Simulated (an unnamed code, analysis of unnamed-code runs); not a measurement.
# Migration in Ba2ZnF6 (I4/mmm): V_F hop (2.8 Å), charge 0, part 4 of 5

Wanted: path and barrier of a jump of F in Ba2ZnF6 (I4/mmm) at charge 0. The case: V_F hop (2.8 Å), in a cell of 36 host atoms with 1 F taken out.

unnamed code; plane-wave PAW DFT, LDA; nudged elastic band between two relaxed defect structures.

So far, barrier forward (eV): step 4 (nudged elastic band, charge 0) 0.674.

## Step 5: Single point at the top of the path, LDA

A single point at the top of the band gives the levels near the gap and the populations there.

This step: plane-wave PAW DFT, LDA; single point of a defect supercell on a structure of the LDA path.

Contents of q0_M1.top.probe/input.yaml:

```yaml
crystal:
  lattice:
    - [0.0, -8.07388578, 0.0]
    - [8.07388578, 0.0, 0.0]
    - [-2.01847145, 2.01847145, 7.75712518]
  atoms:
    - { symbol: Ba, position: [0.41838568, 0.42051117, 0.70777164] }
    - { symbol: Ba, position: [0.07073552, 0.07490151, 0.29368664] }
[... 1 atom line left out ...]
    - { symbol: F, position: [0.35653718, 0.31004837, 0.25419947] }
[... 12 atom lines left out ...]
    - { symbol: F, position: [0.36621136, 0.6216368, 0.49976642] }
[... 1 atom line left out ...]
    - { symbol: Ba, position: [0.94368538, 0.42321164, 0.7069514] }
[... 2 atom lines left out ...]
    - { symbol: F, position: [0.7775591, 0.30722432, 0.25374363] }
    - { symbol: F, position: [0.70146476, 0.21225587, 0.75325809] }
[... 1 atom line left out ...]
    - { symbol: F, position: [0.66879833, 0.56213164, 0.66397689] }
[... 3 atom lines left out ...]
    - { symbol: Ba, position: [0.58030583, 0.57930069, 0.31383927] }
    - { symbol: Zn, position: [0.7452278, 0.74218088, -0.01946914] }
[... 1 atom line left out ...]
    - { symbol: F, position: [0.70077623, 0.50026632, 0.01566894] }
    - { symbol: F, position: [0.62932249, 0.87675341, 0.51130356] }
    - { symbol: F, position: [0.88446116, 0.62797132, 0.50021287] }
    - { symbol: F, position: [0.4926804, 0.79977445, -0.01075627] }
basis:
  ecutwfc: 420
  xc_grid: 2
hamiltonian:
  xc: lda
kpoints:
  mp_grid: { grid: [1, 1, 1] }
magnetization:
  spin_polarized: true
  initial_magnetization: 1
  spin_locking: { lock_magnetization: hard }
scf:
  occupations: { method: fixed }
  max_iter: 60
output:
  forces: true
  eigenvalues: true
  eigenstates: { localisation: true }
  populations: true
  write_density: true
  write_potential: true
  volumetric_format: npy
  elf: true
checkpoint:
  write: "../q0_M1.top.probe.run"
  compress: false
  write_wavefunctions: false
  write_every: 100000
```

On the command line:

```bash
> dft run input.yaml --threads 4 --pin off --max-ram 7536MiB --backend cpu --events-out ev --progress --plain --runs-dir out
```

Numbers of over 12 decimals in the logs are rounded to 6 here.

Output:

```text
[...]
Crystal: 35 atoms, lattice volume = 505.669 Å³
Basis set: ecut = 420 eV, 9911 PW (Γ), exchange–correlation on 108×108×120 points (8 copies of the dense FFT grid, shifted against one another)
Bands: 180, of which v1, the nominal top of the filled ones, is band 145 counted from 1 (144 counted from 0)
Symmetry: 1 space group operations
[...]
k-points: 1
[...]
Starting moments: Σ|m| = 1 μB on 35 of 35 sites
[...]
SCF iter   1: F=—  HF=-77572.760568 eV  |F-HF|=—  |Δ(HF+E_count)|=         —  Δρ=9.16e-2 (↑9.16e-2 ↓9.11e-2)  dr2=1.43e2  dr2_m=4.53e-2  M=1.000 μB ∫|m|=1.022 μB  β_m=0.30  ethr=3.10e-3  ⟨swp⟩=6.0  Hψ=1452  notcnv=0  defer=60
[...]
atom  30  Zn     0.01226288     0.00722225     0.01692029
  [... 1 atom left out ...]
  atom  32  F      0.00464480    -0.00399194    -0.00489128
  atom  33  F      0.00184633     0.00128678    -0.00275155
  atom  34  F     -0.00577977    -0.00204017     0.00574724
  [... 1 atom left out ...]
  max |Σ_I F_I| component: 2.88e-5 eV/Å
--- Band table (eV) ---
[...]
--- Löwdin populations: 35 sites ---
  site symbol       q [e]    m [muB]
     0     Ba      8.2542     0.0365
     1     Ba      8.2441     0.0191
  [... 14 atoms left out ...]
    16      F      7.7656     0.0020
  [... 1 atom left out ...]
    18     Ba      8.2630     0.0438
  [... 3 atoms left out ...]
    22      F      7.7323     0.0094
  [... 1 atom left out ...]
    24      F      7.7522     0.0168
  [... 3 atoms left out ...]
    28     Ba      8.2548     0.0353
    29     Zn     10.8229     0.3337
  [... 1 atom left out ...]
    31      F      7.7238     0.0198
    32      F      7.7663     0.0023
    33      F      7.7645     0.0022
  [... 1 atom left out ...]
  spilling = 0.008713 (of n_electrons = 289.000000)
[key lines of the parts left out:]
SCF converged after 13 iterations
Magnetization: 1.0000 μB (145.0000 up, 144.0000 down)
Free energy (F): -77530.831546 eV
Fermi energy:    9.910921 (↑ 9.910921, ↓ 5.813536) eV
```

Run time: 8.9 s. Hardware: 4 threads of Arm Neoverse V1, shared host; peak memory 0.82 GiB.

This step gave:

```
free energy                           : -77530.8315 eV
total moment                          : 1 μB
integral of the absolute spin density : 1.037 μB
spin contamination                    : 5.53e-4
```

From eigenstates.tsv, first k-point; energies on the run's zero. The participation number counts the atoms that a state is spread over, of 35; bands count from 0.

```
spin  band  energy (eV)  occupation  participation  largest share on  share
down   138        5.014        1.00            4.5               F25   0.40
down   139        5.104        1.00            5.8               F25   0.34
down   140        5.526        1.00           12.6               F31   0.14
down   141        5.634        1.00           10.1               Zn3   0.16
down   142        5.767        1.00           11.2              Zn21   0.17
down   143        5.814        1.00           10.5              Zn12   0.21
down   144       10.164        0.00           12.0              Zn30   0.24
down   145       11.950        0.00           17.7              Zn30   0.15
down   146       12.286        0.00           18.4              Ba20   0.13
down   147       12.906        0.00           24.0              Ba10   0.10
down   148       12.924        0.00           20.5              Zn21   0.10
  up   139        5.092        1.00            6.0               F25   0.32
  up   140        5.486        1.00           12.8               F31   0.14
  up   141        5.617        1.00           10.2              Zn21   0.16
  up   142        5.751        1.00           10.4              Zn21   0.18
  up   143        5.789        1.00           10.3              Zn12   0.22
  up   144        9.911        1.00            9.8              Zn30   0.27
  up   145       11.771        0.00           19.8              Zn30   0.13
  up   146       12.227        0.00           18.0              Ba20   0.14
  up   147       12.865        0.00           26.0              Ba10   0.09
  up   148       12.873        0.00           24.5              Ba10   0.08
  up   149       12.957        0.00           25.7              Ba28   0.07
```

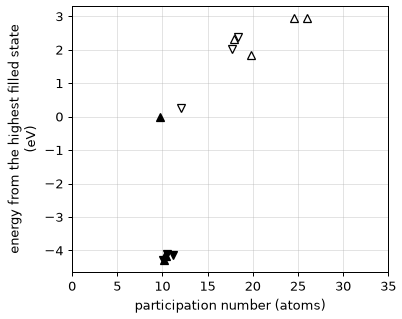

States next to the filling edge at the first k-point: energy against spread. Filled marks are occupied, open marks empty; triangles up and down are the spins.

Under LDA at the zone centre alone, the highest filled state is spin up, spread over 10 of 35 atoms, and the lowest empty one, 0.25 eV above it, is spin down, spread over 12 of 35 atoms.

Löwdin populations of the atoms near the centre, and their excess over far atoms of the same element, which can also hold differences between inequivalent host sites (the log counts sites from 0):

```
atom  distance from the centre (Å)  electrons  excess
 F25                          0.32      7.752   0.017
 Ba1                          2.42      8.254   0.012
Ba19                          2.47      8.263   0.021
 F17                          2.52      7.766   0.030
 F34                          2.54      7.764   0.029
Ba29                          2.65      8.255   0.013
Zn30                          2.90     10.823   0.286
 F23                          2.99      7.732  -0.003
```

The largest moments in the atoms' spheres: Zn30 0.08, F25 0.02, F24 0.02, F35 0.02, F18 0.02, F31 0.02 μB.

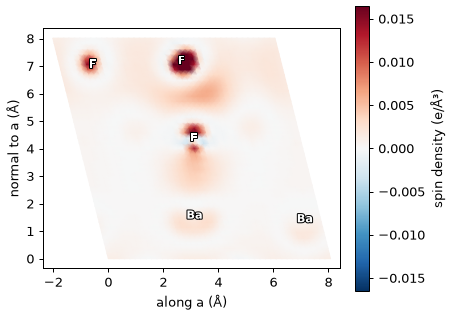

Spin density in the ac plane at fractional y = 0.532, through the centre, with atoms of Ba and F within 0.45 Å of it.

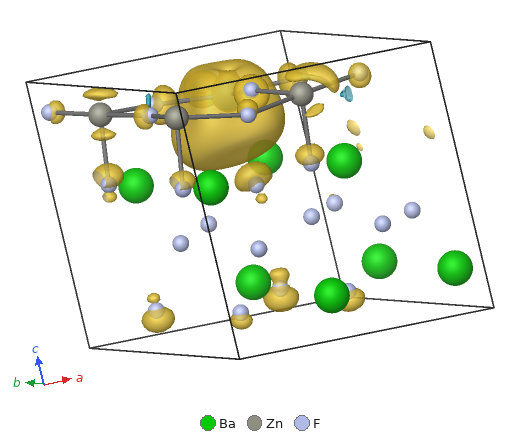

Surfaces of spin density = ±0.0091 e/Å³, which hold about 50 % of the integral of its size. The two colours are the two signs.

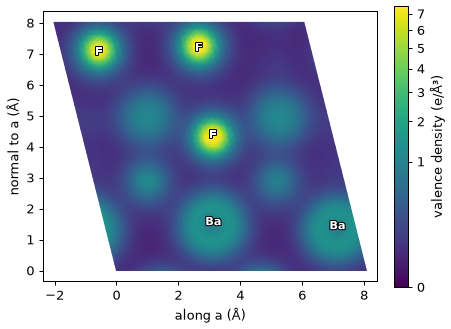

Valence density in the ac plane at fractional y = 0.532, through the centre, with atoms of Ba and F within 0.45 Å of it. It is the smooth field of the valence electrons, not physical close to the nuclei. The colour scale is stretched toward low values.

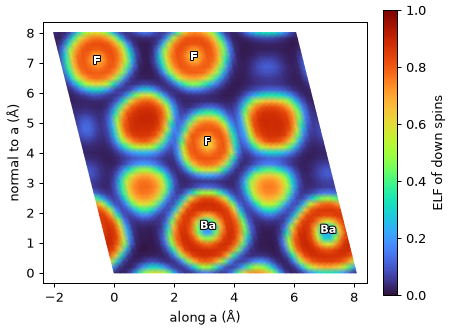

ELF of down spins in the ac plane at fractional y = 0.532, through the centre, with atoms of Ba and F within 0.45 Å of it. It is the smooth field of the valence electrons, not physical close to the nuclei.

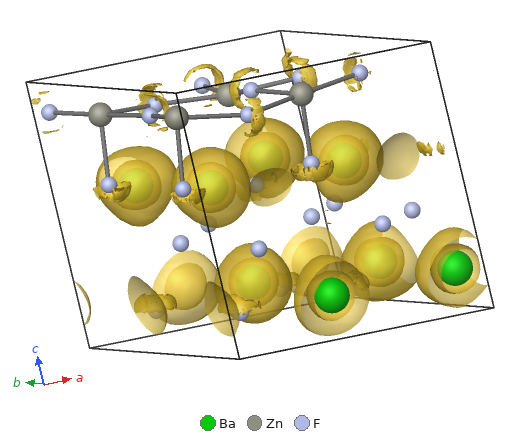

Surface of ELF of down spins = 0.82.

## Step 6: Saddle search from image 4

A minimum-mode search from an image of the band needs no end points, and checks the top by another method.

This step: plane-wave PAW DFT, LDA; minimum-mode saddle search in a defect supercell, started from an image of the band.

Contents of q0_M1.saddle/input.yaml:

```yaml
crystal:
  lattice:
    - [0.0, -8.07388578, 0.0]
    - [8.07388578, 0.0, 0.0]
    - [-2.01847145, 2.01847145, 7.75712518]
  atoms:
    - { symbol: Ba, position: [0.41838568, 0.42051117, 0.70777164] }
    - { symbol: Ba, position: [0.07073552, 0.07490151, 0.29368664] }
    - { symbol: Zn, position: [0.25732017, 0.249466, 0.00833856] }
    - { symbol: F, position: [0.35653718, 0.31004837, 0.25419947] }
    - { symbol: F, position: [0.18131743, 0.18441214, 0.75779437] }
    - { symbol: F, position: [0.20213565, 0.00301699, 0.00833536] }
    - { symbol: F, position: [0.12459362, 0.36983317, 0.48869263] }
    - { symbol: F, position: [0.38236626, 0.12958185, 0.49642805] }
    - { symbol: F, position: [0.01228933, 0.29934076, 0.02889494] }
    - { symbol: Ba, position: [0.41800276, 0.92517302, 0.69448526] }
    - { symbol: Ba, position: [0.07295258, 0.58098556, 0.2975233] }
    - { symbol: Zn, position: [0.25091632, 0.74959983, 0.00065528] }
    - { symbol: F, position: [0.31856092, 0.80928987, 0.24940327] }
    - { symbol: F, position: [0.18726317, 0.69091028, 0.75207102] }
    - { symbol: F, position: [0.29627886, 0.4960027, -0.00141687] }
    - { symbol: F, position: [0.12289274, 0.88138149, 0.49466341] }
    - { symbol: F, position: [0.36621136, 0.6216368, 0.49976642] }
    - { symbol: F, position: [0.00432817, 0.69778797, -0.00295863] }
    - { symbol: Ba, position: [0.94368538, 0.42321164, 0.7069514] }
    - { symbol: Ba, position: [0.57499761, 0.05802961, 0.28733137] }
    - { symbol: Zn, position: [0.7489456, 0.25369098, 0.00255724] }
    - { symbol: F, position: [0.7775591, 0.30722432, 0.25374363] }
    - { symbol: F, position: [0.70146476, 0.21225587, 0.75325809] }
    - { symbol: F, position: [0.80194454, 0.00808471, -0.00684141] }
    - { symbol: F, position: [0.66879833, 0.56213164, 0.66397689] }
    - { symbol: F, position: [0.8683309, 0.1286122, 0.49684126] }
    - { symbol: F, position: [0.49460124, 0.18916189, -0.02351303] }
    - { symbol: Ba, position: [0.93014444, 0.92980051, 0.70105515] }
    - { symbol: Ba, position: [0.58030583, 0.57930069, 0.31383927] }
    - { symbol: Zn, position: [0.7452278, 0.74218088, -0.01946914] }
    - { symbol: F, position: [0.80656445, 0.81513111, 0.23693895] }
    - { symbol: F, position: [0.70077623, 0.50026632, 0.01566894] }
    - { symbol: F, position: [0.62932249, 0.87675341, 0.51130356] }
    - { symbol: F, position: [0.88446116, 0.62797132, 0.50021287] }
    - { symbol: F, position: [0.4926804, 0.79977445, -0.01075627] }
basis:
  ecutwfc: 420
  xc_grid: 2
hamiltonian:
  xc: lda
kpoints:
  mp_grid: { grid: [1, 1, 1] }
magnetization:
  spin_polarized: true
  initial_magnetization: 1
  spin_locking: { lock_magnetization: hard }
scf:
  occupations: { method: fixed }
  max_iter: 60
output:
  forces: true
saddle:
  mode_guess:
    - [0.0081, -0.022, 0.0051]
    - [0.0082, -0.0038, 0.0135]
[... 1 atom line left out ...]
    - [0.0175, -0.0341, 0.0298]
[... 12 atom lines left out ...]
    - [-0.0302, -0.0644, 0.0038]
[... 1 atom line left out ...]
    - [0.0028, 0.0099, -0.0091]
[... 2 atom lines left out ...]
    - [-0.0006, 0.0182, 0.0189]
    - [0.0937, 0.0103, -0.0189]
[... 1 atom line left out ...]
    - [0.5512, 0.0007, 0.7961]
[... 3 atom lines left out ...]
    - [0.0373, -0.0005, -0.0514]
    - [-0.0383, -0.0058, 0.0034]
[... 1 atom line left out ...]
    - [0.0214, 0.0158, 0.0346]
    - [0.0132, -0.0055, -0.0049]
    - [-0.044, 0.0538, -0.0037]
    - [-0.0162, -0.0626, -0.0579]
  f_tol: 0.03
  max_steps: 40
  order_check: false
```

Output:

```text
[...]
Warning: saddle: disabling space-group detection — the unstable mode generally breaks the start geometry's symmetry, and a symmetrised force would hide it, so no spatial operation reduces the k-mesh or symmetrises the density; [...]
[...]
saddle search: every force call converges dr2 to 1.0e-10 eV
Crystal: 35 atoms, lattice volume = 505.669 Å³
Basis set: ecut = 420 eV, 9911 PW (Γ), exchange–correlation on 108×108×120 points (8 copies of the dense FFT grid, shifted against one another)
Bands: 180, of which v1, the nominal top of the filled ones, is band 145 counted from 1 (144 counted from 0)
Symmetry: 1 space group operations
k-points: 1
[...]
Starting moments: Σ|m| = 1 μB on 35 of 35 sites
[...]
- { symbol: Ba, position: [0.943568, 0.423486, 0.706476] }
    - { symbol: Ba, position: [0.575213, 0.057863, 0.287336] }
    - { symbol: Zn, position: [0.749061, 0.253839, 0.002613] }
[...]
- { symbol: Ba, position: [0.929802, 0.930414, 0.701071] }
    - { symbol: Ba, position: [0.579869, 0.579734, 0.313315] }
    - { symbol: Zn, position: [0.745136, 0.742677, -0.019226] }
[...]
- { symbol: F, position: [0.701190, 0.500525, 0.015105] }
    - { symbol: F, position: [0.628940, 0.876818, 0.511195] }
    - { symbol: F, position: [0.884210, 0.628271, 0.500733] }
    - { symbol: F, position: [0.492930, 0.800521, -0.009304] }
  unstable mode:
  mode_guess:
    - [-0.01036379, -0.01666484, -0.01439031]
    - [-0.01197317, 0.00378225, -0.01082659]
    - [-0.00886694, 0.00209866, -0.01188238]
    - [0.00170035, -0.03363961, 0.01181751]
    - [-0.00555859, 0.00252571, -0.02961320]
[...]
- [0.00371902, 0.01775969, 0.00868174]
    - [-0.00532486, -0.00179099, -0.02494104]
    - [-0.06702332, 0.06625089, -0.02426710]
    - [-0.03651652, -0.06008648, -0.08135200]
[key lines of the parts left out:]
SCF converged after 10 iterations
Magnetization: 1.0000 μB (145.0000 up, 144.0000 down)
Free energy (F): -77530.832124 eV
Fermi energy:    9.906786 (↑ 9.906786, ↓ 5.812365) eV
```

Run time: 2.6 min. Hardware: 4 threads; peak memory 0.82 GiB.

Numbers from this step:

```yaml
free_energy: -77530.8321 eV
total_moment: 1 μB
integral_of_the_absolute_spin_density: 1.036 μB
spin_contamination: 5.58e-4
barrier_forward: 0.6738 eV
barrier_of_band: 0.6744 eV
```

This gives 0.674 eV against the band's 0.674 eV: both methods end at the same energy.

(Continued in part 5 of 5.)

[Logs are printed without paths, hosts, clocks, repeated set-up lines and the standing remarks that a program may print on its own settings, such as how far it seeks lower states.]

[Hosts, paths, dates, database ids (printed as entryN), source tags and the programs' standing remarks are cut or masked in the printed files.]
